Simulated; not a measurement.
# SrTiO3 (Tausonite): G0W0 on DFT+U starts

How do the start's gap and the G0W0 gap of SrTiO3 (Tausonite) follow the U on Ti d?

Calculated with an electronic-structure code; G0W0 on a series of starts, plane waves, PAW.

**Experimental background.**

- Gap 3.77 eV: direct gap (M0 critical point); spectroscopic ellipsometry, second-derivative fit; 300 K; bulk crystal (commercial single crystal) (“Optical probe of ferroelectric order in bulk and thin film perovskite titanates”, 2013, arxiv:1309.1245).

### Step 1. Set-up

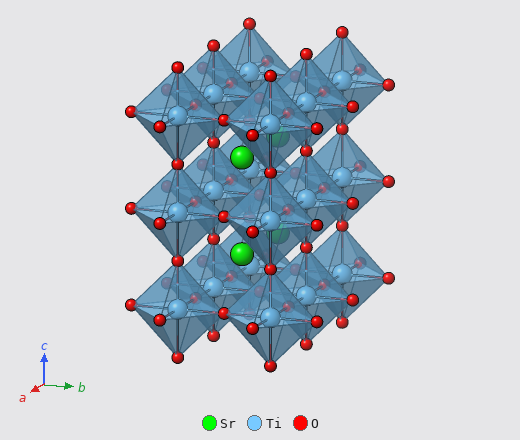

The cell as given, from a free direction (strontium green, titanium blue, oxygen red). 2×1×2 cells are drawn. Some periodic images of atoms are drawn too.

The cell and positions come from the Crystallography Open Database and are kept as given unless a step says otherwise.

### Step 2. Start PBE

Now the one-shot GW correction: screening in the RPA, then the self-energy of the levels asked for. This step takes PAW set soft_1 files.

This step: G0W0 on PBE, plane waves, PAW; PAW set soft_1.

Input file input.yaml:

```yaml
crystal:
  lattice:
    - [3.90528, 0.0, 0.0]
    - [0.0, 3.90528, 0.0]
    - [0.0, 0.0, 3.90528]
  atoms:
    - { symbol: Sr, position: [0.5, 0.5, 0.5] }
    - { symbol: Ti, position: [0.0, 0.0, 0.0] }
    - { symbol: O, position: [0.5, 0.0, 0.0] }
    - { symbol: O, position: [0.0, 0.5, 0.0] }
    - { symbol: O, position: [0.0, 0.0, 0.5] }
kpoints:
  mp_grid: { grid: [4, 4, 4] }
hamiltonian:
  xc: pbe
  pseudopotentials: { kind: paw, paw: { folder: soft_1 } }
scf:
  occupations: { method: fixed }
gw:
  n_empty_bands: 248
  ecut_chi: 150.0
  qp_bands: [v2, c2]
  qp_kpoints: band_edges
  screening: { model: contour_deformation }
```

Started as:

```bash
$ dft run input.yaml --threads 3 --pin off --max-ram 92160MiB --backend cuda --events-out ev --progress --plain --runs-dir out --devices 1 --max-vram 13GiB
```

Numbers of over 12 decimals in the logs are rounded to 6 here.

The log of the run:

```text
GPUs: using 1 of 1 available (devices: 1).
Engine: dft, x86_64-unknown-linux-gnu
Pseudopotentials: kind: paw
Pseudopotential: Sr, paw, valence charge 10, recommended cutoff 420 eV (normal), soft_1/Sr.paw
Pseudopotential: Ti, paw, valence charge 12, recommended cutoff 420 eV (normal), soft_1/Ti.paw
Pseudopotential: O, paw, valence charge 6, recommended cutoff 420 eV (normal), soft_1/O.paw
Functional definition: PBE
  parameter kappa = 0.804
  parameter beta = 0.066725
  exchange = pbe_x(kappa = kappa, mu = beta*pi^2/3)
  correlation = pbe_c(beta = beta)
device memory: the entry about to start is reckoned to put 0.6 GiB on a device that reports 39.4 GiB free (of which the cap on the GPU budget leaves the run 13.0 GiB)
GPU FFT provider: cuFFT
GPU libraries: cuBLAS 13.8.2, cuFFT 12.4.0, cuSOLVER 12.3.4
Crystal: 5 atoms, lattice volume = 59.560 Å³
Basis set: ecut = 420 eV, 1189 PW (Γ)
Bands: 25, of which v1, the nominal top of the filled ones, is band 20 counted from 1 (19 counted from 0)
Symmetry: 48 space group operations
Space group: Pm-3m (ITA 221), of the structure as read, at distance tolerance 3.9e-5 Å
k-points: 10 of 64
Non-local potential: Sr, projectors of the file, l = 0: 3, l = 1: 2, l = 2: 2
Non-local potential: Ti, projectors of the file, l = 0: 3, l = 1: 2, l = 2: 3, l = 3: 1
Non-local potential: O, projectors of the file, l = 0: 2, l = 1: 2, l = 2: 1
PAW form: soft (Blöchl's): semilocal exchange-correlation on the pseudo side does not see the compensation charge
PAW one-centre angular grid: Sr, 110 points (default); XC on 64 Gauss nodes
PAW one-centre angular grid: Ti, 590 points (default); XC on 64 Gauss nodes
PAW one-centre angular grid: O, 110 points (default); XC on 64 Gauss nodes
Initial density: superposition of atomic densities (chi_scale 0.1, normalization cell, long waves kept (reshape's long-wave potential 0.00 eV rms))
Initial wavefunctions: pseudopotential atomic-orbital guess
GPU buffer pool allocated for 19683 grid points (all kernels)
GPU transforms: local potential and band sums: pruned to the plane-wave sphere, on 25×27×27
Functional: x = pbe(κ = 0.804, μ = 0.219515), c = pbe(β = 0.066725)
SCF iter   1: F=—  HF=-7754.623308 eV  |F-HF|=—  |Δ(HF+E_count)|=         —  Δρ=4.99e-2  dr2=1.45e0  ethr=3.10e-3  ⟨swp⟩=4.2  Hψ=1029  notcnv=0  defer=22
preconditioner: auto → Resta (q_TF=auto, 2.553 Å⁻¹)  ε∞=5.2  [insulator: Δε(μ)=2.219 eV  Ē_g=12.922 eV  n_scr=18 (ndim 8)  ℏωp=26.4 eV  f_vac=0.000  ε∞_Penn≈5.2]
SCF iter   2: F=—  HF=-7754.485718 eV  |F-HF|=—  |Δ(HF+E_count)|=   1.38e-1  Δρ=2.74e-2  dr2=3.85e-1  ethr=3.10e-3  ⟨swp⟩=2.0  Hψ=369  notcnv=0  defer=15
SCF iter   3: F=—  HF=-7754.490329 eV  |F-HF|=—  |Δ(HF+E_count)|=   4.61e-3  Δρ=1.62e-2  dr2=1.58e-1  ethr=9.63e-4  ⟨swp⟩=2.1  Hψ=462  notcnv=0  defer=20
SCF iter   4: F=—  HF=-7754.475410 eV  |F-HF|=—  |Δ(HF+E_count)|=   1.49e-2  Δρ=5.42e-3  dr2=1.21e-2  ethr=3.96e-4  ⟨swp⟩=2.3  Hψ=382  notcnv=0  defer=20
SCF iter   5: F=—  HF=-7754.479453 eV  |F-HF|=—  |Δ(HF+E_count)|=   4.04e-3  Δρ=1.42e-3  dr2=8.53e-4  ethr=3.02e-5  ⟨swp⟩=2.6  Hψ=471  notcnv=0  defer=24
SCF iter   6: F=—  HF=-7754.480148 eV  |F-HF|=—  |Δ(HF+E_count)|=   6.95e-4  Δρ=2.71e-4  dr2=3.94e-5  ethr=2.13e-6  ⟨swp⟩=2.5  Hψ=434  notcnv=0  defer=25
SCF iter   7: F=—  HF=-7754.480216 eV  |F-HF|=—  |Δ(HF+E_count)|=   6.84e-5  Δρ=8.87e-5  dr2=5.66e-6  ethr=9.86e-8  ⟨swp⟩=2.0  Hψ=387  notcnv=0  defer=15
SCF iter   8: F=—  HF=-7754.480217 eV  |F-HF|=—  |Δ(HF+E_count)|=   1.35e-6  Δρ=1.93e-5  dr2=2.26e-7  ethr=1.41e-8  ⟨swp⟩=2.5  Hψ=389  notcnv=0  defer=15
SCF iter   9: F=-7754.480217 eV  HF=-7754.480217 eV  |F-HF|=2.20e-9  |Δ(HF+E_count)|=   4.55e-8  Δρ=2.30e-6  dr2=3.09e-9  ethr=2.50e-10  ⟨swp⟩=9.4  Hψ=984  notcnv=0
SCF 1 converged in 9 iterations: F = -7754.480217 eV  dr2 = 3.09e-9
[...]
device memory: the entry about to start is reckoned to put 0.7 GiB on a device that reports 40.3 GiB free (of which the cap on the GPU budget leaves the run 13.0 GiB)
NSCF: frozen V_eff on 10 k-points, pencils in batches of 32, up to order 100
[...]
device memory: the entry about to start is reckoned to put 3.6 GiB on a device that reports 49.2 GiB free (of which the cap on the GPU budget leaves the run 13.0 GiB)
NSCF: frozen V_eff on 10 k-points
G₀W₀ screening: q 1/10
[... further progress lines ...]
SCF converged after 9 iterations
Free energy (F): -7754.480217 eV
Harris-Foulkes:  -7754.480217 eV  (|F-HF|=2.20e-9)
Internal energy: -7754.480217 eV  (E = F + TS)
E sigma→0 (E₀):  -7754.480217 eV
Fermi energy:    9.965625 eV
--- Per-component energies (eV) ---
  E_band       = -206.063134
  E_kinetic    = 1022.195433
  E_local      = -2455.870121  (includes V_loc(G=0)·N_el)
  E_nonlocal   = 447.031024
  E_hartree    = 851.731704
  E_xc         = -510.500355
  E_vxc        = -580.830245  (∫ρ·V_xc dr)
  E_paw        = -4217.975206  (= ΣΔE_a)
  E_vpaw       = -342.054259  (= ΣTr[D̂ρ^β])
  E_aug_tail   = 0.002245  (compensation charges beyond the density's cutoff)
  E_ewald      = -2891.094941
  E_smearing   = -0.000000  (= −TS)
  E_closure    = -0.000000  (closes the sum)
  Σ components = -7754.480217   (vs F -7754.480217, Δ=0.00e0)
--- Band table (eV; the first three rows and the last of 10) ---
  k-point 0: bands = [... 16 lower, 8.7976, 9.6269, 9.6269, 9.6269, 11.8380, 11.8380, 11.8380, 14.2923, ... 1 higher]
  k-point 1: bands = [... 16 lower, 8.3073, 8.3641, 9.3844, 9.3844, 11.9183, 12.8943, 12.8943, 14.3013, ... 1 higher]
  k-point 2: bands = [... 16 lower, 7.6173, 7.9967, 9.2503, 9.2503, 12.0026, 13.7559, 13.7559, 14.3067, ... 1 higher]
  k-point 9: bands = [... 16 lower, 6.2415, 9.9656, 9.9656, 9.9656, 14.4354, 14.4354, 14.4354, 16.9445, ... 1 higher]
--- G₀W₀: contour deformation, 7 samples at zero and on the imaginary axis and 2 off it, 64 q-points, 248 empty bands' worth ---
  eigenvalues of the whole cell's RPA ε∞ on this k-mesh (on a slab, of 1 + 4πα/V) = 6.5417, 6.5417, 6.5417; static W/v taken at q = 0 is 0.152866
  bands read: the sum over 268 bands ends inside a degenerate multiplet in 2 slots, whose members it reads at an even weight; the widest, k=9: bands 268 to 270 (counted from 1) at 1/3 each
  gw.qp_kpoints: band_edges: 6 of 10 stored k-points solved, in 1 pass; an edge of the gap read off the rows below is read off those points alone
    valence top: of the k-points left out ik 7 came nearest to being solved in a further pass, in band 20 (counted from 1, as in the quasiparticle table): it holds the edge there only if its correction is more favourable than any solved in that band by at least 0.521 eV; those differ by 0.040 eV
    conduction bottom: of the k-points left out ik 3 came nearest to being solved in a further pass, in band 21 (counted from 1, as in the quasiparticle table): it holds the edge there only if its correction is more favourable than any solved in that band by at least 1.014 eV; those differ by 0.074 eV
    ik  band        ε_KS         Σx   Σc(E_QP)       V_xc       Z   E_QP_lin       E_QP  E_QP is
     0    19      9.6269   -26.3914     4.4803   -21.5155  0.7250     9.2281     9.2313  root
     0    20      9.6269   -26.3914     4.4803   -21.5155  0.7250     9.2281     9.2313  root
     0    21     11.8380   -12.6250    -6.5376   -20.3031  0.7368    13.0070    12.9785  root
     0    22     11.8380   -12.6250    -6.5376   -20.3031  0.7368    13.0070    12.9785  root
     1    19      9.3844   -26.1349     4.4662   -21.2600  0.7231     8.9722     8.9757  root
     1    20      9.3844   -26.1349     4.4662   -21.2600  0.7231     8.9722     8.9757  root
     1    21     11.9183   -12.7745    -6.6499   -20.5858  0.7337    13.1100    13.0796  root
     1    22     12.8943   -14.2172    -6.5125   -21.8816  0.7136    14.0811    14.0462  root
     2    19      9.2503   -26.1212     4.5632   -21.1271  0.7219     8.8154     8.8195  root
     2    20      9.2503   -26.1212     4.5632   -21.1271  0.7219     8.8154     8.8195  root
     2    21     12.0026   -12.9439    -6.7733   -20.9010  0.7302    13.2188    13.1863  root
     2    22     13.7559   -14.8731    -7.1378   -23.2091  0.6886    15.0041    14.9542  root
     5    19      8.4088   -24.8810     4.9053   -19.4431  0.6995     7.8672     7.8763  root
     5    20      9.8782   -25.8884     4.6647   -20.8245  0.7159     9.4756     9.4791  root
[...]
8    22     14.0457   -14.5478    -7.5875   -23.3448  0.6815    15.3112    15.2553  root
     9    19      9.9656   -26.0821     4.6762   -21.0149  0.7164     9.5714     9.5747  root
     9    20      9.9656   -26.0821     4.6762   -21.0149  0.7164     9.5714     9.5747  root
     9    21     14.4354   -14.5039    -8.0759   -23.7947  0.6670    15.7122    15.6504  root
     9    22     14.4354   -14.5039    -8.0759   -23.7947  0.6670    15.7122    15.6504  root
```

Elapsed: 12 s, on 1 × NVIDIA H100 80GB HBM3 (shared by 6 runs) with 3 threads of AMD EPYC 7R13 (Zen 3), shared host; peak memory 1.2 GiB.

In the SCF lines HF is the Harris–Foulkes energy and dr2 the Hartree energy of the density residual, in eV; the loop may stop once dr2 is under the threshold and the program's other checks hold. Hψ counts applications of the Hamiltonian.

This step gave:

```yaml
bands_summed: 268
rpa_eps_infinity_on_this_mesh_eigenvalues: 6.542, 6.542, 6.542
plane_waves_in_the_screening_matrix: 251
q_points_in_the_mesh: 64
g0w0_gap_on_the_mesh: 3.404 eV
k_of_the_valence_top: -0.5, -0.5, -0.5
k_of_the_conduction_bottom: 0, 0, 0
starting_gap_on_the_mesh: 1.872 eV
z_at_the_valence_top: 0.7164
z_at_the_conduction_bottom: 0.7368
least_direct_g0w0_gap_on_the_computed_points: 3.747 eV
```

The gap on the mesh goes from 1.87 eV to 3.40 eV, a correction of +1.53 eV. Between the two edge states, bare exchange in place of the xc potential would open the gap by 12.75 eV, and correlation takes back 11.21 eV.

### Step 3. Start PBE+U(Ti-d,3)

A Hubbard term shifts the chosen shell in the start, and with it the screening and the orbitals.

This step: G0W0 on PBE+U, plane waves, PAW; PAW set soft_1.

Edit input.yaml of step 2 so:

```diff
@@ -15,2 +15,5 @@
   xc: pbe
+  hubbard:
+    projectors: ortho-atomic
+    sites: [{ species: Ti, l: d, u_eff: 3.0 }]
   pseudopotentials: { kind: paw, paw: { folder: soft_1 } }
```

The log of the run:

```text
GPUs: using 1 of 1 available (devices: 1).
[...]
GPU FFT provider: cuFFT
GPU libraries: cuBLAS 13.8.2, cuFFT 12.4.0, cuSOLVER 12.3.4
Crystal: 5 atoms, lattice volume = 59.560 Å³
Basis set: ecut = 420 eV, 1189 PW (Γ)
Bands: 25, of which v1, the nominal top of the filled ones, is band 20 counted from 1 (19 counted from 0)
[... 1 set-up line left out ...]
[...]
k-points: 10 of 64
[...]
GPU buffer pool allocated for 19683 grid points (all kernels)
[...]
SCF iter   1: F=—  HF=-7752.184850 eV  |F-HF|=—  |Δ(HF+E_count)|=         —  Δρ=5.90e-2  dr2=2.45e0  ethr=3.10e-3  ⟨swp⟩=4.4  Hψ=1373  notcnv=0  defer=21
[...]
SCF iter   9: F=-7751.851005 eV  HF=-7751.851005 eV  |F-HF|=1.26e-10  |Δ(HF+E_count)|=   1.37e-8  Δρ=2.15e-6  dr2=2.27e-9  ethr=2.50e-10  ⟨swp⟩=9.3  Hψ=977  notcnv=0
SCF 1 converged in 9 iterations: F = -7751.851005 eV  dr2 = 2.27e-9
[...]
Occupation matrices written to <dir>
[...]
0    19      9.7077   -26.4027     4.4715   -21.4610  0.7335     9.2336     9.2376  root
     0    20      9.7077   -26.4027     4.4715   -21.4610  0.7335     9.2336     9.2376  root
     0    21     12.3178   -12.4755    -6.5018   -19.5241  0.7389    12.8699    12.8646  root
     0    22     12.3178   -12.4755    -6.5018   -19.5241  0.7389    12.8699    12.8646  root
     1    19      9.4675   -26.1442     4.4626   -21.1863  0.7317     8.9677     8.9723  root
     1    20      9.4675   -26.1442     4.4626   -21.1863  0.7317     8.9677     8.9723  root
     1    21     12.3925   -12.6248    -6.6107   -19.8036  0.7357    12.9664    12.9606  root
     1    22     13.2642   -13.9263    -6.5643   -21.1916  0.7178    13.9757    13.9651  root
[...]
9    19     10.0946   -26.1767     4.6853   -21.0170  0.7261     9.6159     9.6202  root
     9    20     10.0946   -26.1767     4.6853   -21.0170  0.7261     9.6159     9.6202  root
     9    21     14.6482   -14.2774    -7.9686   -23.1488  0.6777    15.5791    15.5510  root
     9    22     14.6482   -14.2774    -7.9686   -23.1488  0.6777    15.5791    15.5510  root
[key lines of the parts left out:]
SCF converged after 9 iterations
Free energy (F): -7751.851005 eV
Fermi energy:    10.094607 eV
```

Run time: 8.5 s. Hardware: 1 × NVIDIA H100 80GB HBM3 (shared by 6 runs) with 3 threads; peak memory 1.2 GiB; 11 s of CPU time.

This step gave:

- bands summed: 268
- RPA ε∞ on this mesh (eigenvalues): 5.904, 5.904, 5.904
- plane waves in the screening matrix: 251
- q-points in the mesh: 64
- G0W0 gap on the mesh: 3.244 eV
- k of the valence top: -0.5, -0.5, -0.5
- k of the conduction bottom: 0, 0, 0
- starting gap on the mesh: 2.223 eV
- Z at the valence top: 0.7261
- Z at the conduction bottom: 0.7389
- least direct G0W0 gap on the computed points: 3.627 eV

Against the run with 4×4×4 mesh, 248 empty bands, screening to 150 eV, PAW set soft_1 files on PBE, the gap moves by −0.16 eV, while the start moved by +0.35 eV.

### Step 4. Start PBE+U(Ti-d,6)

Edit input.yaml of step 3 so:

```diff
@@ -17,3 +17,3 @@
     projectors: ortho-atomic
-    sites: [{ species: Ti, l: d, u_eff: 3.0 }]
+    sites: [{ species: Ti, l: d, u_eff: 6.0 }]
   pseudopotentials: { kind: paw, paw: { folder: soft_1 } }
```

The log of the run:

```text
GPUs: using 1 of 1 available (devices: 1).
[...]
GPU FFT provider: cuFFT
GPU libraries: cuBLAS 13.8.2, cuFFT 12.4.0, cuSOLVER 12.3.4
Crystal: 5 atoms, lattice volume = 59.560 Å³
Basis set: ecut = 420 eV, 1189 PW (Γ)
Bands: 25, of which v1, the nominal top of the filled ones, is band 20 counted from 1 (19 counted from 0)
[... 1 set-up line left out ...]
[...]
k-points: 10 of 64
[...]
1    22     13.7238   -13.6058    -6.6209   -20.3553  0.7216    13.8527    13.8524  root
[...]
9    19     10.2300   -26.2814     4.6938   -21.0199  0.7360     9.6569     9.6623  root
     9    20     10.2300   -26.2814     4.6938   -21.0199  0.7360     9.6569     9.6623  root
     9    21     14.9222   -14.0140    -7.8694   -22.3848  0.6873    15.4304    15.4236  root
     9    22     14.9222   -14.0140    -7.8694   -22.3848  0.6873    15.4304    15.4236  root
[key lines of the parts left out:]
SCF converged after 9 iterations
Free energy (F): -7749.346707 eV
Fermi energy:    10.229972 eV
```

Run time: 15 s. Hardware: 1 × NVIDIA H100 80GB HBM3 (shared by 6 runs) with 3 threads; peak memory 1.2 GiB; 19 s of CPU time.

This step gave:

* bands summed: 268
* RPA ε∞ on this mesh (eigenvalues): 5.420, 5.420, 5.420
* plane waves in the screening matrix: 251
* G0W0 gap on the mesh: 3.080 eV
* k of the valence top: -0.5, -0.5, -0.5
* k of the conduction bottom: 0, 0, 0
* starting gap on the mesh: 2.666 eV
* least direct G0W0 gap on the computed points: 3.502 eV

Against the run with 4×4×4 mesh, 248 empty bands, screening to 150 eV, PAW set soft_1 files on PBE+U(Ti-d,3), the gap moves by −0.16 eV, while the start moved by +0.44 eV.

### Step 5. Start PBE+U(Ti-d,10)

Edit input.yaml of step 4 so:

```diff
@@ -17,3 +17,3 @@
     projectors: ortho-atomic
-    sites: [{ species: Ti, l: d, u_eff: 6.0 }]
+    sites: [{ species: Ti, l: d, u_eff: 10.0 }]
   pseudopotentials: { kind: paw, paw: { folder: soft_1 } }
```

The log of the run:

```text
GPUs: using 1 of 1 available (devices: 1).
[...]
GPU FFT provider: cuFFT
GPU libraries: cuBLAS 13.8.2, cuFFT 12.4.0, cuSOLVER 12.3.4
Crystal: 5 atoms, lattice volume = 59.560 Å³
Basis set: ecut = 420 eV, 1189 PW (Γ)
Bands: 25, of which v1, the nominal top of the filled ones, is band 20 counted from 1 (19 counted from 0)
[... 1 set-up line left out ...]
[...]
k-points: 10 of 64
[...]
1    22     14.0320   -16.3942    -6.1604   -23.1737  0.7437    14.6567    14.6512  root
[...]
9    19     10.4143   -26.4294     4.7036   -21.0245  0.7487     9.7059     9.7130  root
     9    20     10.4143   -26.4294     4.7036   -21.0245  0.7487     9.7059     9.7130  root
     9    21     15.4312   -13.6145    -7.7286   -21.1466  0.6998    15.2355    15.2347  root
     9    22     15.4312   -13.6145    -7.7286   -21.1466  0.6998    15.2355    15.2347  root
[key lines of the parts left out:]
SCF converged after 9 iterations
Free energy (F): -7746.236523 eV
Fermi energy:    10.414314 eV
```

Elapsed: 17 s, on 1 × NVIDIA H100 80GB HBM3 (shared by 6 runs) with 3 threads; peak memory 1.2 GiB; 20 s of CPU time.

Numbers from this step:

```
bands summed                                 : 268
RPA ε∞ on this mesh (eigenvalues)            : 4.966, 4.966, 4.966
plane waves in the screening matrix          : 251
G0W0 gap on the mesh                         : 2.886 eV
k of the valence top                         : -0.5, -0.5, -0.5
k of the conduction bottom                   : 0, 0, 0
starting gap on the mesh                     : 3.455 eV
least direct G0W0 gap on the computed points : 3.358 eV
```

Against the run with 4×4×4 mesh, 248 empty bands, screening to 150 eV, PAW set soft_1 files on PBE+U(Ti-d,6), the gap moves by −0.19 eV, while the start moved by +0.79 eV.

### Step 6. The series

All with 4×4×4 mesh, 248 empty bands, screening to 150 eV, PAW set soft_1 files. Times are wall times on 1 × NVIDIA H100 80GB HBM3 (shared by 6 runs) with 3 threads of AMD EPYC 7R13 (Zen 3), shared host, good to a factor of about two.

```
U on Ti d (eV)  starting gap (eV)  G0W0 gap (eV)  shift (eV)  mean RPA ε∞   time
             0               1.87           3.40       +1.53         6.54   12 s
             3               2.22           3.24       +1.02         5.90  8.5 s
             6               2.67           3.08       +0.41         5.42   15 s
            10               3.46           2.89       −0.57         4.97   17 s
```

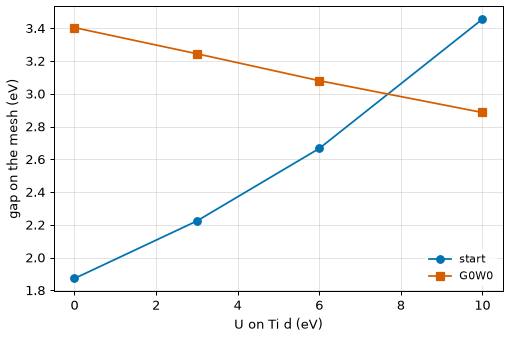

Starting and G0W0 gaps against the U on Ti d.

### Step 7. Results

| Property | Result |
| --- | --- |
| PBE | start 1.87 eV, G0W0 3.40 eV |
| PBE+U(Ti-d,3) | start 2.22 eV, G0W0 3.24 eV |
| PBE+U(Ti-d,6) | start 2.67 eV, G0W0 3.08 eV |
| PBE+U(Ti-d,10) | start 3.46 eV, G0W0 2.89 eV |
| known limits | not at the basis limit; no spin-orbit coupling; coarse k mesh |

From 0 to 10 eV the starting gap changes by +1.58 eV and the G0W0 gap by −0.52 eV, while the mean ε∞ goes from 6.54 to 4.97. The correction changes sign near 7.68 eV, where start and G0W0 agree at about 3.00 eV. Against experiment, by G0W0@PBE: the direct gap of 3.75 eV lies −0.02 eV from the measured 3.77 eV (direct, 300 K, 2013). An exciton line or allowed optical edge lies below the quasiparticle gap by the binding energy; a forbidden edge can push the onset above it. The fundamental gap at the top of the series is 2.89 eV. These are gaps on a coarse mesh. The calculation has static nuclei and no excitons; a measured gap holds zero-point and thermal motion, which mostly lowers it. Bands and cutoff are finite, so the gap is not at the basis limit. The miss can reach some tenths of an eV and take either sign; the mesh is an error of its own. The 4×4×4 mesh is coarse for this cell (its supercell is 16 Å along the shortest edge). The RPA ε∞ on it, from the PBE start, is 6.54; such meshes misread the long-range screening, most where the gap is narrow. This is the ideal cubic cell; many perovskites, halides above all, are cubic only on average, and local tilts or off-centring can widen the gap. The many-body steps are scalar-relativistic: spin-orbit coupling is not in them.

[Paths, hosts, dates, memory and timing lines, banners, echoed tables and standing remarks are left out of the program output.]

[Logs are printed without paths, hosts, clocks, repeated set-up lines and the standing remarks that a program may print on its own settings, such as how far it seeks lower states.]

[Runs of the session that timed out or met a known fault of the program may be left out.]

[Cells called generated may have been cut or substituted from an entry of the Crystallography Open Database or the Materials Project.]

[Hosts, paths, dates, database ids (printed as entryN), source tags and the programs' standing remarks are cut or masked in the printed files.]
